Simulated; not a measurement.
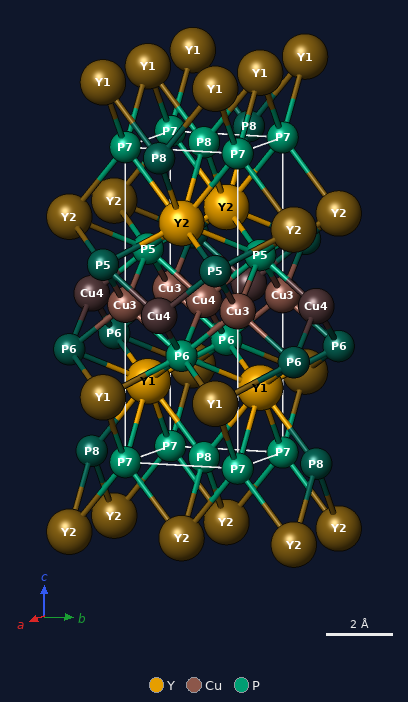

*The input geometry (ball-and-stick view of the cell of the calculation, seen slightly off an axis; neighbours outside the cell are drawn fainter; atoms are numbered from 1 in the order of the input).*

**Single-point calculation, with input and output: YCuP2**

- system: YCuP2 (P4/nmm, 8 atoms in the cell)
- method: DFT r2SCAN, scalar-relativistic, plane waves, PAW, no spin polarisation

The structure derives from a Materials Project entry. Figures and captions count atoms from 1; the log counts them from 0 in places.

Input:
```yaml
crystal:
  lattice:
    - [3.7143504567, 0.0, 0.0]
    - [0.0, 3.7143504567, 0.0]
    - [0.0, 0.0, 9.77992033]
  atoms:
    - { symbol: "Y", position: [0.5, 0.0, 0.23112858] }
    - { symbol: "Y", position: [0.0, 0.5, 0.76887142] }
    - { symbol: Cu, position: [0.0, 0.0, 0.5] }
    - { symbol: Cu, position: [0.5, 0.5, 0.5] }
    - { symbol: P, position: [0.5, 0.0, 0.65215218] }
    - { symbol: P, position: [0.0, 0.5, 0.34784782] }
    - { symbol: P, position: [0.0, 0.0, 0.0] }
    - { symbol: P, position: [0.5, 0.5, 0.0] }
basis:
  ecutwfc: 500
  fft_grid_basis: typed
kpoints:
  mp_grid: { grid: [10, 10, 4] }
hamiltonian:
  xc: r2scan
  pseudopotentials: { kind: paw }
scf:
  occupations: { method: gaussian, width: 0.05 }
output:
  forces: true
  stress: true
  eigenvalues: true
  bader: true
  write_density: true
  volumetric_format: npy
  elf: true
```

Run on 2 threads of Arm Neoverse N1, 98 GiB of memory available, shared host.

Launch command:
```bash
dft run input.yaml --threads 2 --pin off --max-ram 4096MiB --backend cpu --events-out ev --progress --plain --runs-dir out
```

Output:
```
Engine: dft, aarch64-unknown-linux-gnu
Pseudopotentials: kind: paw
Pseudopotential: Y, paw, valence charge 11, recommended cutoff 500 eV (meta_gga), Y.paw
Pseudopotential: Cu, paw, valence charge 19, recommended cutoff 500 eV (meta_gga), Cu.paw
Pseudopotential: P, paw, valence charge 5, recommended cutoff 500 eV (meta_gga), P.paw
Functional definition: r2SCAN
  parameter k0 = 0.174
  parameter k1 = 0.065
  parameter a1 = 4.9479
  exchange = r2scan_x(k0 = k0, k1 = k1, a1 = a1)
  correlation = r2scan_c
Crystal: 8 atoms, lattice volume = 134.928 Å³
Basis set: ecut = 500 eV, 3443 PW (Γ), exchange–correlation on 120×120×288 points (64 copies of the dense FFT grid, shifted against one another)
Bands: 48, of which v1, the nominal top of the filled ones, is band 40 counted from 1 (39 counted from 0)
Symmetry: 16 space group operations
Space group: P4/nmm (ITA 129), of the structure as read, at distance tolerance 5.1e-5 Å
k-points: 63 of 400
Non-local potential: Y, projectors of the file, l = 0: 3, l = 1: 2, l = 2: 2, l = 3: 1
Non-local potential: Cu, projectors of the file, l = 0: 3, l = 1: 2, l = 2: 3, l = 3: 1
Non-local potential: P, projectors of the file, l = 0: 2, l = 1: 2, l = 2: 2
PAW form: soft (Blöchl's): semilocal exchange-correlation on the pseudo side does not see the compensation charge
PAW frozen core: Y, regenerated for the run's functional (the file was generated under x = pbe(κ = 0.804, μ = 0.2195149727645171), c = pbe(β = 0.06672455060314922))
PAW frozen core: Cu, regenerated for the run's functional (the file was generated under x = pbe(κ = 0.804, μ = 0.2195149727645171), c = pbe(β = 0.06672455060314922))
PAW frozen core: P, regenerated for the run's functional (the file was generated under x = pbe(κ = 0.804, μ = 0.2195149727645171), c = pbe(β = 0.06672455060314922))
PAW one-centre angular grid: Y, 590 points (default); XC on 160 Gauss nodes
PAW one-centre angular grid: Cu, 590 points (default); XC on 160 Gauss nodes
PAW one-centre angular grid: P, 302 points (default); XC on 160 Gauss nodes
Initial density: superposition of atomic densities (neutral atoms: chi_scale 0, normalization atom), corrected by the library's trained network
Initial wavefunctions: pseudopotential atomic-orbital guess
Functional: x = r2scan, c = r2scan; τ floored in thin density (d = 2e-4 eV/Å³)
SCF iter   1: F=—  HF=-24026.437704 eV  |F-HF|=—  |Δ(HF+E_count)|=         —  Δρ=2.43e-2  dr2=7.78e-1  dr2_τ=2.97e-2  ethr=1.77e-3  ⟨swp⟩=8.0  Hψ=13182  notcnv=0  defer=18
preconditioner: auto → Kerker (q_TF=auto, 2.501 Å⁻¹)  [metal: Δε(μ)=0.004 eV  Ē_g=11.417 eV  σ=0.050 eV  W_gap=0.05  n_scr=38 (ndim 8)  ℏωp=24.8 eV  f_vac=0.000  D(μ)=3.27/eV (n_scr^D=18)]
SCF iter   2: F=—  HF=-24026.582059 eV  |F-HF|=—  |Δ(HF+E_count)|=   1.44e-1  Δρ=1.72e-2  dr2=2.19e-1  dr2_τ=3.92e-3  ethr=9.72e-4  ⟨swp⟩=2.5  Hψ=5083  notcnv=0  defer=163
preconditioner: auto → Resta (q_TF=auto, 2.501 Å⁻¹)  ε∞=5.9  [insulator: Δε(μ)=0.056 eV  Ē_g=11.234 eV  σ=0.050 eV  W_gap=0.52  n_scr=38 (ndim 8)  ℏωp=24.8 eV  f_vac=0.000  D(μ)=1.90/eV (n_scr^D=4)  ε∞_Penn≈5.9]
SCF iter   3: F=—  HF=-24026.512873 eV  |F-HF|=—  |Δ(HF+E_count)|=   6.92e-2  Δρ=5.38e-3  dr2=5.93e-2  dr2_τ=4.42e-4  ethr=2.73e-4  ⟨swp⟩=2.3  Hψ=4714  notcnv=0  defer=163
SCF iter   4: F=—  HF=-24026.506203 eV  |F-HF|=—  |Δ(HF+E_count)|=   6.67e-3  Δρ=1.74e-3  dr2=2.25e-3  dr2_τ=2.36e-4  ethr=7.42e-5  ⟨swp⟩=3.1  Hψ=5013  notcnv=0  defer=159
SCF iter   5: F=—  HF=-24026.506981 eV  |F-HF|=—  |Δ(HF+E_count)|=   7.78e-4  Δρ=1.03e-3  dr2=1.16e-3  dr2_τ=1.54e-5  ethr=2.82e-6  ⟨swp⟩=2.0  Hψ=3858  notcnv=0  defer=159
SCF iter   6: F=—  HF=-24026.507193 eV  |F-HF|=—  |Δ(HF+E_count)|=   2.12e-4  Δρ=3.38e-4  dr2=3.13e-4  dr2_τ=2.51e-6  ethr=1.45e-6  ⟨swp⟩=2.0  Hψ=4069  notcnv=0  defer=159
SCF iter   7: F=—  HF=-24026.507180 eV  |F-HF|=—  |Δ(HF+E_count)|=   1.36e-5  Δρ=1.58e-4  dr2=4.02e-5  dr2_τ=1.77e-7  ethr=3.91e-7  ⟨swp⟩=2.0  Hψ=3370  notcnv=0  defer=159
SCF iter   8: F=—  HF=-24026.507161 eV  |F-HF|=—  |Δ(HF+E_count)|=   1.87e-5  Δρ=3.18e-5  dr2=2.13e-6  dr2_τ=4.51e-8  ethr=5.03e-8  ⟨swp⟩=2.0  Hψ=3521  notcnv=0  defer=159
SCF iter   9: F=-24026.507161 eV  HF=-24026.507161 eV  |F-HF|=1.72e-8  |Δ(HF+E_count)|=   1.75e-8  Δρ=4.81e-6  dr2=4.17e-8  dr2_τ=8.39e-10  ethr=1.25e-10  ⟨swp⟩=10.8  Hψ=15208  notcnv=0
SCF 1 converged in 9 iterations: F = -24026.507161 eV  dr2 = 4.17e-8
  greatest PAW one-centre occupation: 1.000 electrons in one spin orbital (limit 2), on the Cu atom at site 3 (counted from 0), in its partial waves of l = 0
```

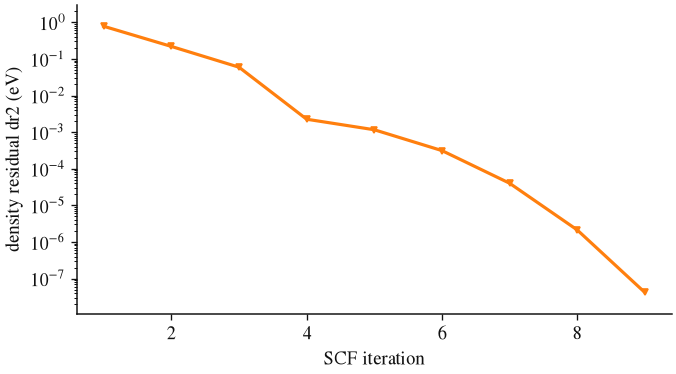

*Convergence of the self-consistent field: density residual dr2 against the SCF iteration.*

The residual falls at every step.

```
SCF converged after 9 iterations
Free energy (F): -24026.507161 eV
Harris-Foulkes:  -24026.507161 eV  (|F-HF|=1.72e-8)
Internal energy: -24026.504066 eV  (E = F + TS)
E sigma→0 (E₀):  -24026.505613 eV
Entropy (-TS):   -0.003095 eV (-0.387 meV/atom)
Fermi energy:    11.971985 eV
--- Per-component energies (eV) ---
  E_band       = -1046.825203
  E_kinetic    = 1496.205068
  E_local      = -17359.707099  (includes V_loc(G=0)·N_el)
  E_nonlocal   = 1023.942757
  E_hartree    = 7908.037363
  E_xc         = -743.799194
  E_vxc        = -962.643489  (∫ρ·V_xc dr)
  E_paw        = -11343.610898  (= ΣΔE_a)
  E_vpaw       = -1114.559729  (= ΣTr[D̂ρ^β])
  E_aug_tail   = 0.000291  (compensation charges beyond the density's cutoff)
  E_vtau       = 53.834649  (kinetic-family band-sum trace: ∫τ·v_τ [+ j·A + Jᵃ·Aᵃ] dr)
  E_ewald      = -5006.298863
  E_core_change = -1.273492  (= ΣΔE_core)
  E_smearing   = -0.003095  (= −TS)
  E_closure    = -0.000000  (closes the sum)
  Σ components = -24026.507161   (vs F -24026.507161, Δ=0.00e0)
--- Forces (eV/Å), atoms counted from 1 ---
  atom   1  Y      0.00000000     0.00000000    -0.05161629
  atom   2  Y      0.00000000     0.00000000     0.05161629
  atom   3  Cu     0.00000000     0.00000000     0.00000000
  atom   4  Cu    -0.00000000     0.00000000     0.00000000
  atom   5  P      0.00000000     0.00000000    -0.02794634
  atom   6  P      0.00000000     0.00000000     0.02794634
  atom   7  P      0.00000000     0.00000000    -0.00000000
  atom   8  P      0.00000000     0.00000000     0.00000000
  max |Σ_I F_I| component: 1.08e-18 eV/Å
--- Stress (GPa, compression-positive) ---
        0.198112       0.000000       0.000000
        0.000000       0.198112       0.000000
        0.000000       0.000000      -0.288128
  P = ⅓ Tr σ = 0.0360 GPa (0.360 kbar)
--- Band table (eV; the first three rows and the last of 63) ---
  k-point 0: bands = ["-104.7378", "-104.7316", "-60.5995", "-60.5919", "-60.5630", "-60.5630", "-60.5244", "-60.5244", "-31.7130", "-31.7124", "-11.2355", "-11.1853", "-10.9871", "-10.9871", "-10.9849", "-10.9849", "-1.7223", "-0.4916", "0.6566", "5.8194", "6.0212", "6.3884", "7.3625", "7.3625", "7.8310", "8.0152", "8.1384", "8.1384", "8.6443", "8.6443", "8.7834", "9.0099", "9.5473", "10.0114", "10.1709", "10.1709", "10.6881", "10.7292", "12.5239", "12.5239", "12.7922", "14.6682", "14.8068", "15.2479", "15.2479", "15.3514", "15.8627", "15.9652"]
  k-point 1: bands = ["-104.7378", "-104.7316", "-60.5995", "-60.5919", "-60.5630", "-60.5630", "-60.5244", "-60.5244", "-31.7129", "-31.7124", "-11.2321", "-11.1889", "-10.9871", "-10.9871", "-10.9849", "-10.9849", "-1.6940", "-0.5750", "0.7276", "5.7706", "5.8209", "6.6782", "7.3550", "7.3550", "7.8310", "7.9485", "8.1606", "8.1606", "8.6378", "8.6378", "8.7547", "9.1672", "9.5478", "10.0114", "10.1460", "10.1460", "10.4753", "10.8371", "12.5568", "12.5568", "12.6587", "14.4301", "14.7840", "15.2525", "15.2525", "15.7266", "15.8427", "15.9868"]
  k-point 2: bands = ["-104.7378", "-104.7316", "-60.5995", "-60.5919", "-60.5630", "-60.5630", "-60.5244", "-60.5244", "-31.7129", "-31.7125", "-11.2280", "-11.1931", "-10.9871", "-10.9871", "-10.9848", "-10.9848", "-1.6628", "-0.6548", "0.7926", "5.6225", "5.8224", "6.8747", "7.3477", "7.3477", "7.8310", "7.8763", "8.1833", "8.1833", "8.6307", "8.6307", "8.7274", "9.3833", "9.5481", "10.0114", "10.1214", "10.1214", "10.2034", "10.9573", "12.5132", "12.5896", "12.5896", "14.3125", "14.7649", "15.2564", "15.2564", "15.4975", "15.8274", "16.0036"]
  k-point 62: bands = ["-104.7347", "-104.7347", "-60.5957", "-60.5957", "-60.5671", "-60.5671", "-60.5210", "-60.5210", "-31.6810", "-31.6810", "-11.2145", "-11.2145", "-11.2077", "-11.2077", "-11.1153", "-11.1153", "1.2404", "1.2404", "1.8700", "1.8700", "5.5803", "5.5803", "5.7663", "5.7663", "7.8820", "7.8820", "8.0399", "8.0399", "8.2692", "8.2692", "8.8701", "8.8701", "9.2092", "9.2092", "9.2371", "9.2371", "9.6702", "9.6702", "10.4080", "10.4080", "14.1451", "14.1451", "16.1487", "16.1487", "16.6411", "16.6411", "17.5243", "17.5243"]
--- Bader charges: 8 sites ---
  site symbol  charge [e]  shift [e]
     0      Y      1.7804     0.0000
     1      Y      1.7804     0.0000
     2     Cu      0.1913     0.0050
     3     Cu      0.1913     0.0050
     4      P     -1.2694     0.0050
     5      P     -1.2694     0.0050
     6      P     -0.7022     0.0000
     7      P     -0.7022     0.0000
  estimated error of the sums over rays = 5.8e-4 e
```

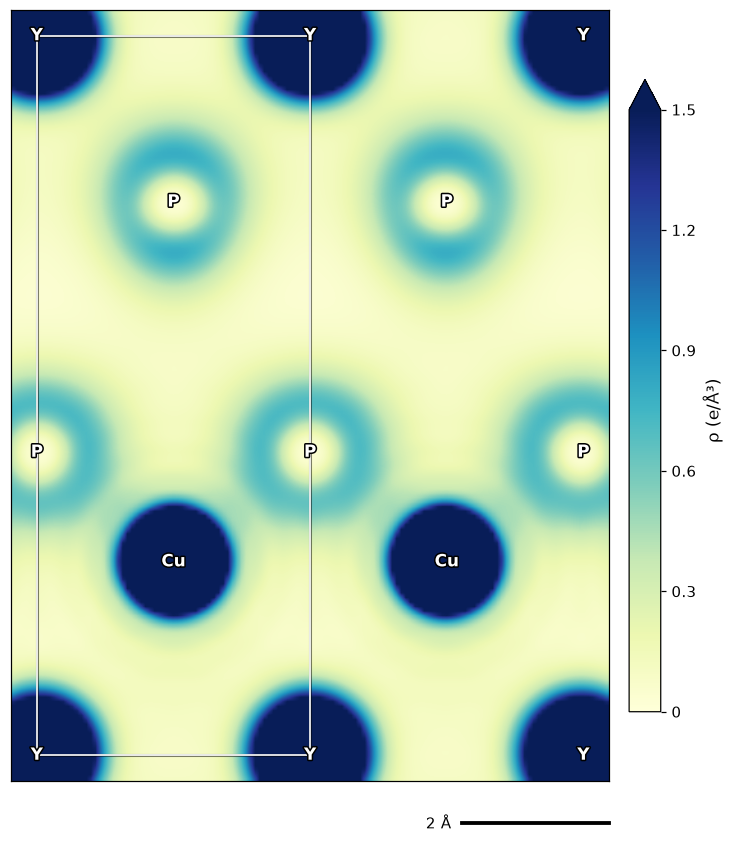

*Valence pseudo-density on the (010) plane of the conventional cell.*

The section cuts through Y, Cu and P sites. Cu–P (2.38 Å): ρ at the midpoint is about 0.45 e/Å³. Y–P (2.93 Å): the density is about 0.22 e/Å³ at the midpoint. Away from the nuclei the density in this plane falls to 0.04 e/Å³ at its lowest. The fields are those of the smooth PAW valence density.

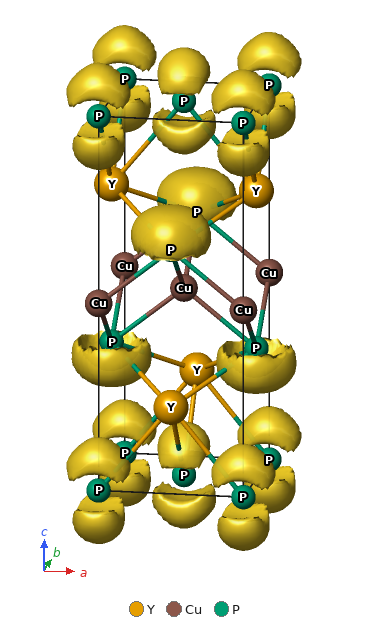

*Isosurface of the electron localisation function at 0.8 (yellow), seen slightly off an axis. Core shells and regions of very low density are left out. Sticks mark near contacts. The outline is the cell set on symmetry axes.*

Profiles from the grid: Cu–P (2.38 Å): the ELF is about 0.45 at the midpoint. Y–P (2.86 Å): the ELF is about 0.30 at the midpoint (a polar contact without a shared pair, in a metal).

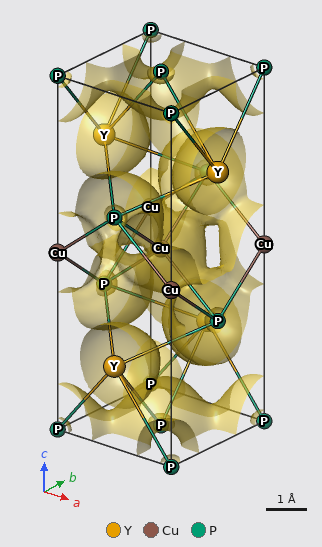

*Isosurface of the valence electron density at 0.3 e/Å³ (yellow), seen at an oblique angle. Sticks mark near contacts. The outline is the cell set on symmetry axes.*

At this value the density is joined into sheets; it holds about 85 % of the electrons treated as valence (semicore included). It is pinched off along the Y–P (2.86 Å) and Y–P (2.93 Å) contacts. On the grid the lowest density along these lines, outside the cores, is 0.45 e/Å³ (Cu–P, 2.38 Å), 0.23 e/Å³ (Y–P, 2.86 Å) and 0.21 e/Å³ (Y–P, 2.93 Å).

Summary:

| quantity | value |
| --- | --- |
| outcome | converged |
| space group (tolerance 0.01 Å) | P4/nmm (129) |
| electrons treated | 80 |
| free energy | −24026.5072 eV |
| Fermi energy | 11.972 eV |
| gap on the k-point mesh | none (metallic) |
| pressure | 0.04 GPa |
| largest force (length of the vector) | 0.052 eV/Å |
| wall time | 1.8 min (CPU time 3.6 min) |
| peak memory | 0.89 GiB |
